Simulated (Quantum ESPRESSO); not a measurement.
# Bands of WS₂ along high-symmetry lines

WS₂ in the hexagonal space group P6₃/mmc; a = 3.153 Å and c = 12.323 Å. These bands were computed with PBE and spin–orbit coupling in Quantum ESPRESSO (a plane-wave cutoff of 1007 eV and 12 × 12 × 4 k-points). Dots are the computed points. Zero is the top of the valence band.

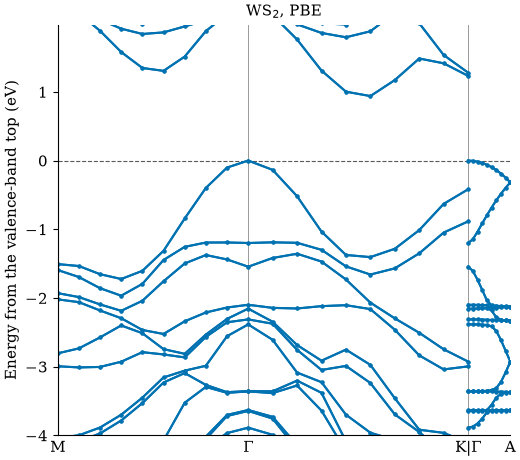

Along this path the valence-band top lies at Γ and the conduction-band bottom between K and Γ (about 44 % of the way from K). The gap between them is 0.94 eV and indirect; the smallest vertical gap is 1.65 eV, at K. Gaps from PBE tend to fall short of measured ones, often by a third or more.

| point | highest filled (eV) | lowest empty (eV) | difference (eV) |
| --- | --- | --- | --- |
| M | −1.51 | 2.22 | 3.72 |
| Γ | 0.00 | 2.19 | 2.19 |
| K | −0.42 | 1.23 | 1.65 |
| A | −0.32 | 2.21 | 2.53 |

Some of these levels lie outside the frame of the plot.

Wall times in the study that this comes from, which may hold more runs than are used here (Quantum ESPRESSO's pw.x, PBE, spin-orbit, WS2, 6 atoms, cutoff 1006.8 eV), all on 4 MPI ranks of Intel Xeon at 2.70GHz, shared host:

| run | k-mesh | wall time |
| --- | --- | --- |
| SCF | 12×12×4 | 12 min |
| bands at fixed density | – | 4.7 min |

Each time is that of one step. Some steps read the files of earlier runs, which need not all be listed here.

[This study's Quantum ESPRESSO runs used version 7.5.]
